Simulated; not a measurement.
**Geometry relaxation, with input and output: Si$_{13}$O$_{24}$ (part 4 of 4)**

The same run, continued: Si$_{13}$O$_{24}$ (defect cell, 37 atoms in the cell); DFT PBE, scalar-relativistic, plane waves, PAW, PAW set soft_1, no spin polarisation; cutoff 420 eV, 2×2×1 k-mesh, Fermi–Dirac smearing of 0.05 eV. The structure derives from an entry of the Crystallography Open Database. It belongs to a series of runs on one base structure; here: end point A relaxed.

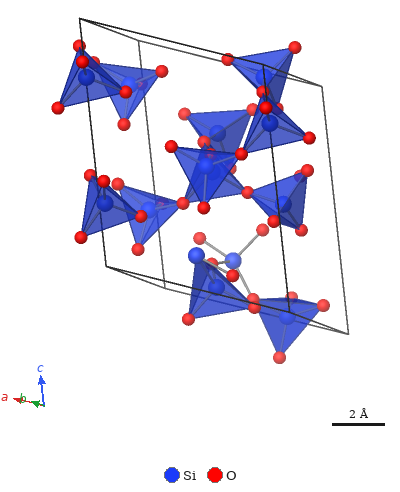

**Figure 1.** The geometry at step 23 of the log (polyhedral view of the cell of the calculation, seen at an oblique angle; polyhedra are completed across the faces of the cell).

## Trajectory as extended XYZ, continued
```
37
Lattice="-2.4550 4.2522 5.4000 4.9100 0.0000 5.4000 4.9100 8.5044 0.0000" Properties=species:S:1:pos:R:3:forces:R:3 step=19 energy=-21918.50142
Si    7.1354    8.7685    3.7806    0.0000   0.0131   0.0248
Si    4.2485    1.4619    7.2437   -0.0137  -0.0207   0.0127
Si    1.3233    2.0816   -0.2068    0.0444   0.0174   0.0116
O     6.4335    9.9891    4.5679    0.0087  -0.0247  -0.0165
O     0.6929    1.1623    1.0112   -0.0279   0.0029   0.0182
O     0.7026    5.1142    7.9635    0.0001   0.0199   0.0022
O     0.2554    3.9491    4.7769    0.0052   0.0134  -0.0176
O     0.3087    6.7905    5.8293   -0.0146   0.0039  -0.0078
O     4.4246    2.4080    8.5368    0.0156  -0.0227  -0.0144
Si    4.7430    4.3201    3.6755   -0.0242  -0.0017   0.0274
Si    6.1781    6.1235    7.1998    0.0182  -0.0578   0.0276
Si    3.7178    6.4790   -0.0629   -0.0118   0.0008   0.0009
O     3.7419    5.3893    4.3853    0.0266   0.0428  -0.0229
O     2.6573    5.8605    0.9996    0.0133   0.0044  -0.0120
O     3.3458    9.3500    8.1359    0.0285  -0.0093   0.0083
O     3.2136    7.9895    4.8518   -0.0060  -0.0230   0.0168
O     2.6443   10.9914    6.1390   -0.0045  -0.0023   0.0348
O     6.3208    7.1670    8.4554    0.0013   0.0075   0.0006
Si   -0.4978    4.1140    3.2731    0.0171   0.0134   0.0087
Si    1.1700    6.4384    7.1475    0.0057   0.0022   0.0135
Si    3.7343    6.5978    5.4633   -0.0239  -0.0082  -0.0056
O     3.6443    5.5335    9.1915   -0.0039  -0.0223  -0.0045
O     2.6637    6.0324    6.5779   -0.0080  -0.0350  -0.0128
O     0.7159    4.6768    2.2699   -0.0169   0.0509  -0.0176
O     5.5190    3.5162    4.8434   -0.0244   0.0084  -0.0127
O     5.1639    6.8532    6.1450    0.0111   0.0245  -0.0170
O     3.7443    3.4276    2.7616    0.0047   0.0021  -0.0019
Si    2.3233    8.4180    3.5531    0.0140  -0.0075  -0.0116
Si    3.6671   10.7495    7.3766   -0.0317   0.0230  -0.0179
Si    1.0684    2.7709    5.5190    0.0294   0.0119   0.0151
O     6.3800    9.7132    9.4610    0.0122   0.0018   0.0045
O     5.1427   10.5600    6.7441   -0.0118  -0.0328   0.0085
O     3.3374    8.6997    2.2991   -0.0062   0.0115   0.0043
O     8.1242    7.9085    4.7444    0.0078   0.0072   0.0026
O     3.4124    2.3689    6.1826   -0.0261   0.0468  -0.0303
O     6.0704    7.7245    3.0809   -0.0024  -0.0119  -0.0250
Si    2.7059    3.7481    6.8537   -0.0053  -0.0492   0.0048
37
Lattice="-2.4550 4.2522 5.4000 4.9100 0.0000 5.4000 4.9100 8.5044 0.0000" Properties=species:S:1:pos:R:3:forces:R:3 step=21 energy=-21918.50362
Si    7.1364    8.7695    3.7824   -0.0204  -0.0096   0.0028
Si    4.2480    1.4633    7.2445   -0.0066  -0.0074   0.0050
Si    1.3231    2.0826   -0.2050    0.0070  -0.0002  -0.0101
O     6.4359    9.9902    4.5690   -0.0034  -0.0088  -0.0033
O     0.6920    1.1625    1.0131    0.0073   0.0100  -0.0117
O     0.7021    5.1151    7.9645   -0.0048   0.0030   0.0058
O     0.2600    3.9512    4.7772    0.0125  -0.0017  -0.0062
O     0.3085    6.7922    5.8290   -0.0086  -0.0021   0.0036
O     4.4276    2.4083    8.5375    0.0181  -0.0129  -0.0031
Si    4.7460    4.3203    3.6738   -0.0156   0.0107   0.0027
Si    6.1766    6.1244    7.1989    0.0034   0.0038  -0.0030
Si    3.7172    6.4805   -0.0614   -0.0020  -0.0104  -0.0068
O     3.7432    5.3941    4.3731    0.0217   0.0193  -0.0324
O     2.6558    5.8613    0.9989   -0.0007  -0.0021   0.0028
O     3.3526    9.3491    8.1377    0.0236  -0.0098   0.0083
O     3.2072    7.9865    4.8548   -0.0206   0.0070  -0.0048
O     2.6424   10.9910    6.1429   -0.0177   0.0083   0.0133
O     6.3172    7.1715    8.4520    0.0025  -0.0044  -0.0008
Si   -0.4966    4.1146    3.2755   -0.0130  -0.0036   0.0036
Si    1.1716    6.4354    7.1452    0.0213   0.0103   0.0024
Si    3.7321    6.5941    5.4588    0.0045  -0.0211   0.0345
O     3.6421    5.5319    9.1940    0.0019   0.0058   0.0178
O     2.6616    6.0176    6.5702   -0.0031  -0.0191  -0.0138
O     0.7125    4.6805    2.2694   -0.0166   0.0024  -0.0033
O     5.5165    3.5168    4.8450   -0.0043  -0.0104   0.0023
O     5.1614    6.8514    6.1420    0.0003   0.0121  -0.0120
O     3.7529    3.4263    2.7559    0.0005  -0.0073  -0.0111
Si    2.3220    8.4191    3.5535    0.0009  -0.0089   0.0067
Si    3.6668   10.7500    7.3777    0.0071  -0.0077   0.0059
Si    1.0698    2.7709    5.5214   -0.0029   0.0116   0.0078
O     6.3813    9.7153    9.4626    0.0074   0.0118  -0.0009
O     5.1414   10.5576    6.7433   -0.0166  -0.0194  -0.0054
O     3.3371    8.7019    2.3010   -0.0059   0.0055   0.0002
O     8.1246    7.9105    4.7475    0.0102   0.0095  -0.0045
O     3.4140    2.3724    6.1818    0.0171  -0.0110  -0.0099
O     6.0713    7.7246    3.0818    0.0132   0.0114  -0.0067
Si    2.7024    3.7425    6.8610   -0.0176   0.0352   0.0242
37
Lattice="-2.4550 4.2522 5.4000 4.9100 0.0000 5.4000 4.9100 8.5044 0.0000" Properties=species:S:1:pos:R:3:forces:R:3 step=23 energy=-21918.50958
Si    7.1421    8.7755    3.7930   -0.0433  -0.0242  -0.0049
Si    4.2508    1.4735    7.2600   -0.0177   0.0140  -0.0245
Si    1.3178    2.0887   -0.1951   -0.0462  -0.0172  -0.0115
O     6.4559   10.0067    4.5735    0.0038  -0.0025   0.0131
O     0.6917    1.1665    1.0242    0.0284   0.0004  -0.0103
O     0.7073    5.1119    7.9688   -0.0039  -0.0085   0.0010
O     0.2721    3.9653    4.7856   -0.0052   0.0082   0.0001
O     0.3087    6.7947    5.8282    0.0151  -0.0198   0.0173
O     4.4446    2.4075    8.5574    0.0031   0.0069   0.0094
Si    4.7755    4.3171    3.6550   -0.0258   0.0054  -0.0184
Si    6.1552    6.1305    7.1924   -0.0138   0.0357  -0.0070
Si    3.7110    6.4864   -0.0471    0.0122  -0.0261   0.0073
O     3.7526    5.4128    4.2894    0.0124  -0.0012   0.0002
O     2.6406    5.8678    1.0043   -0.0037  -0.0078   0.0020
O     3.4064    9.3405    8.1459    0.0155   0.0011   0.0117
O     3.1582    7.9651    4.8683   -0.0275  -0.0164  -0.0211
O     2.6338   10.9841    6.1656   -0.0377   0.0194   0.0162
O     6.2819    7.1994    8.4292    0.0177  -0.0161  -0.0013
Si   -0.5060    4.1159    3.2923   -0.0316  -0.0351  -0.0154
Si    1.1872    6.4106    7.1257   -0.0140   0.0279  -0.0152
Si    3.7195    6.5654    5.4214    0.0130  -0.0094   0.0076
O     3.6292    5.5349    9.2068    0.0196   0.0298   0.0238
O     2.6529    5.9224    6.5148    0.0070   0.0194   0.0030
O     0.6885    4.6925    2.2735    0.0179  -0.0235  -0.0037
O     5.5093    3.5243    4.8566    0.0140   0.0063   0.0000
O     5.1387    6.8339    6.1187   -0.0040  -0.0001   0.0046
O     3.8215    3.4105    2.7106    0.0174  -0.0059  -0.0066
Si    2.3020    8.4262    3.5539    0.0039  -0.0055   0.0270
Si    3.6761   10.7507    7.3859    0.0404  -0.0332   0.0189
Si    1.0780    2.7813    5.5317   -0.0220   0.0022  -0.0147
O     6.3783    9.7293    9.4721   -0.0021   0.0156  -0.0183
O     5.1417   10.5543    6.7364   -0.0344  -0.0033  -0.0201
O     3.3338    8.7138    2.3161    0.0007   0.0040   0.0032
O     8.1238    7.9206    4.7678    0.0257   0.0219  -0.0211
O     3.4301    2.3984    6.1981    0.0506  -0.0527   0.0189
O     6.0799    7.7264    3.0908    0.0207   0.0192  -0.0049
Si    2.6860    3.7413    6.8984   -0.0056   0.0710   0.0336
37
Lattice="-2.4550 4.2522 5.4000 4.9100 0.0000 5.4000 4.9100 8.5044 0.0000" Properties=species:S:1:pos:R:3:forces:R:3 step=26 energy=-21918.51181
Si    7.1483    8.7769    3.7969   -0.0073  -0.0026  -0.0089
Si    4.2502    1.4798    7.2642    0.0054   0.0012   0.0317
Si    1.3133    2.0910   -0.1909    0.0265  -0.0035   0.0450
O     6.4710   10.0120    4.5783   -0.0105   0.0015  -0.0041
O     0.6913    1.1662    1.0283   -0.0005   0.0008  -0.0049
O     0.7113    5.1136    7.9701   -0.0028  -0.0042   0.0039
O     0.2760    3.9734    4.7870   -0.0122  -0.0104  -0.0114
O     0.3080    6.7943    5.8295   -0.0111  -0.0082  -0.0083
O     4.4489    2.4071    8.5674   -0.0047  -0.0130  -0.0102
Si    4.7872    4.3158    3.6529   -0.0114   0.0042  -0.0188
Si    6.1439    6.1303    7.1872    0.0203  -0.0119   0.0086
Si    3.7075    6.4850   -0.0447   -0.0132  -0.0275   0.0086
O     3.7574    5.4170    4.2666   -0.0023  -0.0122   0.0085
O     2.6251    5.8637    0.9931    0.0053   0.0079  -0.0133
O     3.4330    9.3364    8.1605   -0.0077   0.0003   0.0171
O     3.1364    7.9537    4.8705    0.0029  -0.0072  -0.0019
O     2.6188   10.9746    6.1873   -0.0097   0.0144   0.0204
O     6.2764    7.2018    8.4203    0.0004  -0.0038  -0.0010
Si   -0.5128    4.1167    3.2959    0.0039  -0.0135   0.0181
Si    1.1917    6.4067    7.1198   -0.0277   0.0069  -0.0019
Si    3.7137    6.5557    5.4110   -0.0009   0.0293  -0.0425
O     3.6318    5.5435    9.2098   -0.0045  -0.0155  -0.0240
O     2.6509    5.8976    6.5013   -0.0058  -0.0272   0.0091
O     0.6786    4.6917    2.2710    0.0236   0.0116  -0.0147
O     5.5074    3.5277    4.8645   -0.0004   0.0148   0.0024
O     5.1268    6.8320    6.1140    0.0023   0.0170   0.0066
O     3.8493    3.4085    2.6945    0.0048   0.0154   0.0092
Si    2.2948    8.4269    3.5516    0.0078   0.0124  -0.0047
Si    3.6790   10.7459    7.3929    0.0135   0.0065  -0.0105
Si    1.0764    2.7842    5.5322    0.0162   0.0204   0.0097
O     6.3790    9.7364    9.4677    0.0064  -0.0056   0.0067
O     5.1313   10.5451    6.7201    0.0006   0.0047  -0.0010
O     3.3313    8.7192    2.3184    0.0070   0.0082   0.0046
O     8.1356    7.9249    4.7693    0.0008   0.0172  -0.0118
O     3.4400    2.4155    6.2067    0.0007   0.0001  -0.0084
O     6.0897    7.7269    3.0931    0.0023  -0.0073  -0.0031
Si    2.6781    3.7492    6.9121   -0.0183  -0.0212  -0.0046
37
Lattice="-2.4550 4.2522 5.4000 4.9100 0.0000 5.4000 4.9100 8.5044 0.0000" Properties=species:S:1:pos:R:3:forces:R:3 step=28 energy=-21918.51220
Si    7.1478    8.7781    3.7972    0.0034  -0.0050   0.0053
Si    4.2523    1.4795    7.2654   -0.0036   0.0058  -0.0098
Si    1.3138    2.0902   -0.1904   -0.0077  -0.0013  -0.0210
O     6.4718   10.0128    4.5800   -0.0093   0.0004  -0.0023
O     0.6925    1.1653    1.0285   -0.0023  -0.0028  -0.0007
O     0.7097    5.1147    7.9701   -0.0012   0.0022  -0.0024
O     0.2763    3.9731    4.7861   -0.0027  -0.0002   0.0027
O     0.3078    6.7942    5.8286    0.0031   0.0017  -0.0046
O     4.4510    2.4055    8.5685   -0.0030   0.0041  -0.0040
Si    4.7871    4.3160    3.6530    0.0028  -0.0093   0.0002
Si    6.1440    6.1303    7.1861   -0.0157  -0.0061   0.0019
Si    3.7067    6.4848   -0.0452    0.0067   0.0075  -0.0122
O     3.7563    5.4156    4.2669   -0.0082  -0.0039   0.0045
O     2.6223    5.8633    0.9884   -0.0004  -0.0046   0.0005
O     3.4340    9.3387    8.1645    0.0038   0.0059   0.0014
O     3.1357    7.9530    4.8698    0.0005   0.0061  -0.0008
O     2.6148   10.9750    6.1919   -0.0082   0.0116   0.0061
O     6.2782    7.2015    8.4189    0.0040   0.0047   0.0035
Si   -0.5119    4.1154    3.2953    0.0111   0.0120   0.0089
Si    1.1906    6.4069    7.1192    0.0093   0.0053   0.0100
Si    3.7124    6.5553    5.4098    0.0103  -0.0003   0.0113
O     3.6325    5.5423    9.2089   -0.0033   0.0055   0.0088
O     2.6493    5.8949    6.5004    0.0005  -0.0128  -0.0017
O     0.6803    4.6910    2.2699   -0.0022  -0.0026   0.0036
O     5.5073    3.5274    4.8647    0.0042  -0.0080  -0.0012
O     5.1248    6.8334    6.1150   -0.0073   0.0036   0.0038
O     3.8506    3.4100    2.6926   -0.0039  -0.0047  -0.0087
Si    2.2958    8.4273    3.5506   -0.0040  -0.0008  -0.0063
Si    3.6782   10.7473    7.3946    0.0010  -0.0088  -0.0106
Si    1.0761    2.7850    5.5331    0.0072   0.0011   0.0015
O     6.3811    9.7370    9.4672    0.0035  -0.0008   0.0032
O     5.1289   10.5463    6.7193    0.0023   0.0007   0.0030
O     3.3328    8.7197    2.3184    0.0008  -0.0027   0.0022
O     8.1369    7.9259    4.7677    0.0048  -0.0035  -0.0009
O     3.4424    2.4160    6.2073    0.0055  -0.0125   0.0023
O     6.0891    7.7281    3.0943   -0.0018   0.0026   0.0017
Si    2.6770    3.7462    6.9136    0.0000   0.0098   0.0008
```

## Results in brief

- outcome: converged
- electrons treated: 196
- free energy: −21918.5122 eV
- Fermi energy: 6.658 eV
- final volume: 450.97 Å³
- largest force (length of the vector) at the end: 0.022 eV/Å
- hardware: 2 threads of Arm Neoverse V1, 24 GiB of memory available, shared host
- wall time: 3.2 min (CPU time 6.2 min)
- peak memory: 0.95 GiB

## Notes

The k-point mesh may be coarse for a cell of this size, so the results may not be converged.
